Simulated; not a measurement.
# Single-point calculation, with input and output: CH$_{2}$AlClO

The run: single-point calculation of CH$_{2}$AlClO. Method and program: RKS BHLYP-D4/def2-TZVPP.

The geometry comes from this level: PBE0-D4/def2-TZVP.

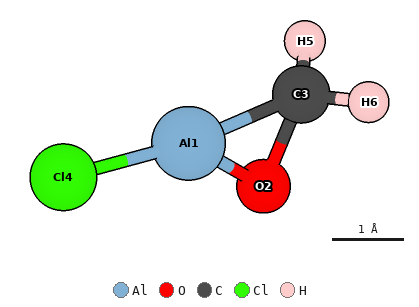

Fig. 1: The input geometry (ball-and-stick view, seen at a tilt; atoms are numbered from 1 in the order of the input). Sticks mark near contacts.

**Input file**
```yaml
crystal:
  periodic: [false, false, false]
  atoms:
    - {symbol: Al, position_ang: [-0.329211, -0.920233, 0.201326]}
    - {symbol: O, position_ang: [1.225353, -0.373131, -0.189199]}
    - {symbol: C, position_ang: [0.430197, -0.498181, -1.454879]}
    - {symbol: Cl, position_ang: [-1.454879, -1.460218, 1.846492]}
    - {symbol: H, position_ang: [0.842903, -1.242742, -2.135315]}
    - {symbol: H, position_ang: [0.289033, 0.459482, -1.955531]}
basis:
  gaussian: {orbitals: def2-TZVPP}
hamiltonian: {xc: {name: BHLYP}, dispersion: d4}
```

Machine: 4 threads of Intel Xeon @ 2.50GHz, 180 GiB of memory available, shared host.

Launch command:
```bash
dft run in.yaml --threads 4 --pin off --events-out ev --progress --plain --max-ram 9574MiB
```

**Output**
```
Functional definition: BHLYP
  name "BHLYP"
  cite "Becke, J. Chem. Phys. 98, 1372 (1993) doi:10.1063/1.464304"
  cite "Becke, Phys. Rev. A 38, 3098 (1988) doi:10.1103/PhysRevA.38.3098"
  cite "Lee, Yang & Parr, Phys. Rev. B 37, 785 (1988) doi:10.1103/PhysRevB.37.785"
  parameter a = 0.5
  exchange = (1 - a)*b88_x + a*exact_x
  correlation = lyp_c
1165 factors; their error is unknown
mean field evaluation 1: about -22231.1641 eV, gradient 5.4e1 eV
mean field evaluation 2: about -22221.1636 eV, gradient 8.9e1 eV
mean field evaluation 4: about -22237.2587 eV, gradient 4.9e0 eV
mean field evaluation 8: about -22237.3087 eV, gradient 6.3e-2 eV
mean field evaluation 16: about -22237.4139 eV, gradient 4.2e-5 eV
mean field -22237.41385235 eV, -817.2098860134 hartree, gradient 4.2e-5 eV, S^2 0.000000; 0 other end points of the search recorded, 0 dependent functions left out
reference -22237.41401979 eV, -817.2098921669 hartree; 23, 23 occupied and 151, 151 virtual orbitals, 1165 factors
Total energy: -22237.56558148 eV, -817.2154619562 hartree
```

**Results in brief**

```csv
quantity,value
outcome,converged
total energy,−22237.5656 eV
mean-field energy,−22237.4140 eV
dispersion energy,−0.1516 eV
SCF solution under orbital rotations,stable
wall time,3.7 s (CPU time 9.5 s)
peak memory,0.5 GiB
```
